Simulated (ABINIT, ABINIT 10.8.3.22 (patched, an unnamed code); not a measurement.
## A GW chain in ABINIT: LiBH4 (F-43m)

Aim: the G0W0 gap of LiBH4 (F-43m) on PBEsol, step by step.

Main program and level: ABINIT 10.8.3.22 (patched build); PBEsol and many-body steps on it, plane waves.

### Step 1. The structure

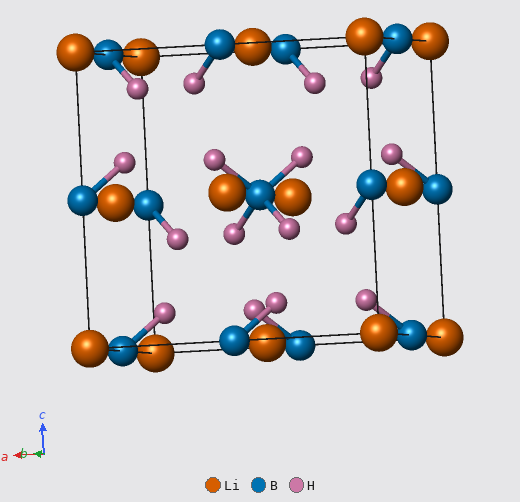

Start, viewed from a free direction; lithium orange, boron blue, hydrogen pink. This picture shows the conventional cell, with its axes. Some periodic images of atoms are drawn too.

The cell and positions are those that the Materials Project relaxed with its own functionals (PBE, PBE+U or r2SCAN), kept fixed.

### Step 2. Ground state

This step: ABINIT 10.8.3.22 (patched build); DFT, PBEsol, plane waves, norm-conserving pseudopotentials.

The ground-state density comes first.

Input file run.abi:

```
acell 3*1.0 Angstrom
rprim 
  0.000000000000 2.855319000000 2.855319000000
  2.855319000000 0.000000000000 2.855319000000
  2.855319000000 2.855319000000 -0.000000000000
ntypat 3
znucl 3 5 1
natom 6
typat 1 2 3 3 3 3
xred 
  0.000000000000 0.000000000000 0.000000000000
  0.500000000000 0.500000000000 0.500000000000
  0.376786667500 0.376786667500 0.376786667500
  0.869639997500 0.376786667500 0.376786667500
  0.376786667500 0.376786667500 0.869639997500
  0.376786667500 0.869639997500 0.376786667500
pp_dirpath "pseudos"
pseudos "Li.upf, B.upf, H.upf"
ecut 34
ngkpt 6 6 6
nshiftk 1
shiftk 0 0 0
kptopt 1
chksymbreak 0
nband 12
occopt 1
tolvrs 1e-10
nstep 60
prtwf 0
optforces 0
optstress 0
indata_prefix "in"
outdata_prefix "out"
tmpdata_prefix "tmp"
```

On the command line:

```sh
> abinit run.abi > log
```

Numbers of over 12 decimals in the logs are rounded to 6 here.

The log of the run:

```text
.Version 10.8.3.22 of ABINIT. v10.8.2 released Aug 2026.

 Symmetries : space group F-4 3 m (#216); Bravais cF (face-center cubic)
================================================================================
 Values of the parameters that define the memory need of the present run
     intxc =       0    ionmov =       0      iscf =       7    lmnmax =       4
     lnmax =       4     mgfft =      45  mpssoang =       2    mqgrid =    3001
     natom =       6  nloc_mem =       1    nspden =       1   nspinor =       1
    nsppol =       1      nsym =      24    n1xccc =    2501    ntypat =       3
    occopt =       1   xclevel =       2
-    mband =          12        mffmem =           1         mkmem =          16
       mpw =        2993          nfft =       91125          nkpt =          16
================================================================================
  Rough estimation (10% accuracy) of disk space for files :
================================================================================

--------------------------------------------------------------------------------
------------- Echo of variables that govern the present computation ------------
--------------------------------------------------------------------------------
 -outvars: echo values of preprocessed input variables --------
            acell      1.8897261259E+00  1.8897261259E+00  1.8897261259E+00 Bohr

      chksymbreak           0
             ecut      3.40000000E+01 Hartree
-          fftalg         112

              ixc     -116133
              kpt      0.00000000E+00  0.00000000E+00  0.00000000E+00
                       1.66666667E-01  0.00000000E+00  0.00000000E+00
                       3.33333333E-01  0.00000000E+00  0.00000000E+00
                       5.00000000E-01  0.00000000E+00  0.00000000E+00
                       1.66666667E-01  1.66666667E-01  0.00000000E+00
                       3.33333333E-01  1.66666667E-01  0.00000000E+00
                       5.00000000E-01  1.66666667E-01  0.00000000E+00
                      -3.33333333E-01  1.66666667E-01  0.00000000E+00
                      -1.66666667E-01  1.66666667E-01  0.00000000E+00
   [... 5 further rows ...]
                      -3.33333333E-01  3.33333333E-01  1.66666667E-01
                      -3.33333333E-01  5.00000000E-01  1.66666667E-01
         kptrlatt        6    0    0      0    6    0      0    0    6
          kptrlen      4.57846344E+01
P           mkmem          16
            natom           6
            nband          12
            ngfft          45      45      45
             nkpt          16
            nstep          60
             nsym          24
           ntypat           3
              occ      2.000000  2.000000  2.000000  2.000000  2.000000  0.000000
                       0.000000  0.000000  0.000000  0.000000  0.000000  0.000000
        optforces           0
        optstress           0
            prtwf           0
            rprim      0.0000000000E+00  2.8553190000E+00  2.8553190000E+00
[...]
spgroup         216

           tolvrs      1.00000000E-10

             xred      0.0000000000E+00  0.0000000000E+00  0.0000000000E+00
[...]
znucl        3.00000    5.00000    1.00000

================================================================================

 chkinp: Checking input parameters for consistency.

================================================================================
== DATASET  1 ==================================================================
-   mpi_nproc: 1, omp_nthreads: -1 (-1 if OMP is not activated)

--- !DatasetInfo
iteration_state: {dtset: 1, }
dimensions: {natom: 6, nkpt: 16, mband: 12, nsppol: 1, nspinor: 1, nspden: 1, mpw: 2993, }
cutoff_energies: {ecut:  34.0, pawecutdg:  -1.0, }
electrons: {nelect:   1.00000000E+01, charge:   0.00000000E+00, occopt:   1.00000000E+00, tsmear:   1.00000000E-02, }

 Real(R)+Recip(G) space primitive vectors, cartesian coordinates (Bohr,Bohr^-1):
 R(1)=  0.0000000  5.3957709  5.3957709  G(1)= -0.0926652  0.0926652  0.0926652
 R(2)=  5.3957709  0.0000000  5.3957709  G(2)=  0.0926652 -0.0926652  0.0926652
 R(3)=  5.3957709  5.3957709  0.0000000  G(3)=  0.0926652  0.0926652 -0.0926652
 Unit cell volume ucvol=  3.1418866E+02 bohr^3
 Angles (23,13,12)=  6.00000000E+01  6.00000000E+01  6.00000000E+01 degrees

 getcut: wavevector=  0.0000  0.0000  0.0000  ngfft=  45  45  45
         ecut(hartree)=     34.000   => boxcut(ratio)=   2.19674

--- Pseudopotential description ------------------------------------------------
- Li Generated using ONCVPSP code by D. R. Hamann
-  3.00000   3.00000  180301                  znucl, zion, pspdat
12 -116133 1 -1 1944                          pspcod,pspxc,lmax,lloc,mmax
     nproj     2     2
  pspatm : epsatm=    2.60875052
         --- l  ekb(1:nproj) -->
[...]
pspatm: atomic psp has been read  and splines computed

- B Generated using ONCVPSP code by D. R. Hamann
-  5.00000   3.00000  180301                  znucl, zion, pspdat
12 -116133 1 -1 1534                          pspcod,pspxc,lmax,lloc,mmax
     nproj     2     2
  pspatm : epsatm=    3.20154509
         --- l  ekb(1:nproj) -->
[...]
pspatm: atomic psp has been read  and splines computed

- H Generated using ONCVPSP code by D. R. Hamann
-  1.00000   1.00000  180301                  znucl, zion, pspdat
12 -116133 1 -1 1180                          pspcod,pspxc,lmax,lloc,mmax
     nproj     2     1
  pspatm : epsatm=    0.35585368
         --- l  ekb(1:nproj) -->
[...]
1   -0.494138
 pspatm: atomic psp has been read  and splines computed

   7.23371032E+01                                ecore*ucvol(ha*bohr**3)
--------------------------------------------------------------------------------

_setup2: Arith. and geom. avg. npw (full set) are    2974.319    2974.292

================================================================================

--- !BeginCycle
iteration_state: {dtset: 1, }
solver: {iscf: 7, nstep: 60, nline: 4, wfoptalg: 0, }
tolerances: {tolvrs: 1.00E-10, }

     iter   Etot(hartree)      deltaE(h)  residm     vres2
 ETOT  1  -12.365769882513    -1.237E+01 4.902E-02 7.421E+02
 ETOT  2  -12.442883637619    -7.711E-02 1.416E-03 5.304E+01
 ETOT  3  -12.448443296157    -5.560E-03 8.526E-04 3.383E+00
 ETOT  4  -12.448597432417    -1.541E-04 2.574E-05 1.704E-01
 ETOT  5  -12.448605909441    -8.477E-06 1.218E-05 1.481E-02
 ETOT  6  -12.448606382352    -4.729E-07 4.667E-06 5.834E-04
 ETOT  7  -12.448606393809    -1.146E-08 1.264E-06 2.435E-05
 ETOT  8  -12.448606394395    -5.858E-10 1.475E-06 1.933E-07
 ETOT  9  -12.448606394408    -1.271E-11 3.999E-07 2.838E-09
 ETOT 10  -12.448606394408     1.865E-13 4.617E-07 2.300E-11

 At SCF step   10       vres2   =  2.30E-11 < tolvrs=  1.00E-10 =>converged.

--- !ResultsGS
iteration_state: {dtset: 1, }
comment   : Summary of ground state results
lattice_vectors:
- [  0.0000000,   5.3957709,   5.3957709, ]
- [  5.3957709,   0.0000000,   5.3957709, ]
- [  5.3957709,   5.3957709,  -0.0000000, ]
lattice_lengths: [   7.63077,    7.63077,    7.63077, ]
lattice_angles: [ 60.000,  60.000,  60.000, ] # degrees, (23, 13, 12)
lattice_volume:   3.1418866E+02
convergence: {deltae:  1.865E-13, res2:  2.300E-11, residm:  4.617E-07, diffor:  0.000E+00, }
etotal    :  -1.24486064E+01
entropy   :   0.00000000E+00
fermie    :  -7.08920318E-02
cartesian_stress_tensor: null
pressure_GPa: null
xred      :
- [  0.0000E+00,   0.0000E+00,   0.0000E+00, Li]
- [  5.0000E-01,   5.0000E-01,   5.0000E-01,  B]
- [  3.7679E-01,   3.7679E-01,   3.7679E-01,  H]
- [  8.6964E-01,   3.7679E-01,   3.7679E-01,  H]
- [  3.7679E-01,   3.7679E-01,   8.6964E-01,  H]
- [  3.7679E-01,   8.6964E-01,   3.7679E-01,  H]
cartesian_forces: null
force_length_stats: {min: null, max: null, mean: null, }

 Integrated electronic density in atomic spheres:
 ------------------------------------------------
 Atom  Sphere_radius  Integrated_density
[...]
================================================================================

 ----iterations are completed or convergence reached----

 Mean square residual over all n,k,spin=   24.081E-10; max=  46.170E-08
 reduced coordinates (array xred) for    6 atoms
[...]
0.500000000000      0.500000000000      0.500000000000
       0.376786667500      0.376786667500      0.376786667500
       0.869639997500      0.376786667500      0.376786667500
       0.376786667500      0.376786667500      0.869639997500
       0.376786667500      0.869639997500      0.376786667500
 rms dE/dt=  0.0000E+00; max dE/dt=  0.0000E+00; dE/dt below (all hartree)
    1       0.000000000000      0.000000000000      0.000000000000
    2       0.000000000000      0.000000000000      0.000000000000
    3       0.000000000000      0.000000000000      0.000000000000
    4       0.000000000000      0.000000000000      0.000000000000
    5       0.000000000000      0.000000000000      0.000000000000
    6       0.000000000000      0.000000000000      0.000000000000

 cartesian coordinates (angstrom) at end:
    1      0.000000     0.000000     0.000000
    2      2.855319     2.855319     2.855319
    3      2.151692     2.151692     2.151692
    4      2.151692     3.558946     3.558946
    5      3.558946     3.558946     2.151692
    6      3.558946     2.151692     3.558946
 length scales=  1.889726125908  1.889726125908  1.889726125908 bohr
              =  1.000000000000  1.000000000000  1.000000000000 angstroms
 prteigrs : about to open file out_EIG
 Fermi (or HOMO) energy (hartree) =  -0.07089   Average Vxc (hartree)=  -0.30004
 Eigenvalues (hartree) for nkpt=  16  k points:
 kpt#   1, nband= 12, wtk=  0.00463, kpt=  0.0000  0.0000  0.0000 (reduced coord)
  -1.67503   -0.35746   -0.07089   -0.07089   -0.07089    0.19439    0.25260    0.25260
   0.25260    0.32405    0.38658    0.38658
 prteigrs : prtvol=0 or 1, do not print more k-points.

--- !EnergyTerms
iteration_state     : {dtset: 1, }
comment             : Components of total free energy in Hartree
kinetic             :  9.47867966732239E+00
hartree             :  2.82203960605938E+00
xc                  : -4.25099606206456E+00
Ewald energy        : -6.29401107506731E+00
psp_core            :  2.30234609957626E-01
local_psp           : -9.58613257785257E+00
non_local_psp       : -4.84842056276273E+00
total_energy        : -1.24486063944078E+01
total_energy_eV     : -3.38743836822419E+02
band_energy         : -4.69295657458121E+00

== END DATASET(S) ==============================================================
================================================================================

 -outvars: echo values of variables after computation  --------
           etotal     -1.2448606394E+01
            nband          12
             nkpt          16
          spgroup         216
 [... the other variables as echoed above ...]

 Calculation completed.
```

The job ended after 17 s (1 MPI rank of Arm Neoverse V2, shared host; peak memory 0.09 GiB).

Numbers from this step:

```
total energy               : -338.7438 eV
gap                        : 5.992 eV
k of the valence top       : 0, 0, 0
k of the conduction bottom : 0.5, 0, 0
least direct gap           : 6.297 eV
```

The gap is indirect, with the least direct gap 0.31 eV higher.

(Part 1 of 3 ends here.)

[Paths, hosts, dates, memory and timing lines, banners, echoed tables and standing remarks are left out of the program output.]

[Logs are printed without paths, hosts, clocks, repeated set-up lines and the standing remarks that a program may print on its own settings, such as how far it seeks lower states.]

[Runs of the session that timed out or met a known fault of the program may be left out.]

[Hosts, paths, dates, database ids (printed as entryN), source tags and the programs' standing remarks are cut or masked in the printed files.]

[G0W0 gaps are taken among the corrected bands and points alone; a level outside them can change the order at an edge.]

[Where the unnamed code stands beside ABINIT at settings called matched, ABINIT's density can come from a denser mesh and the files from another edition; pairs whose starting gaps differed by over 0.03 eV were left out, so agreement reads better than it is.]
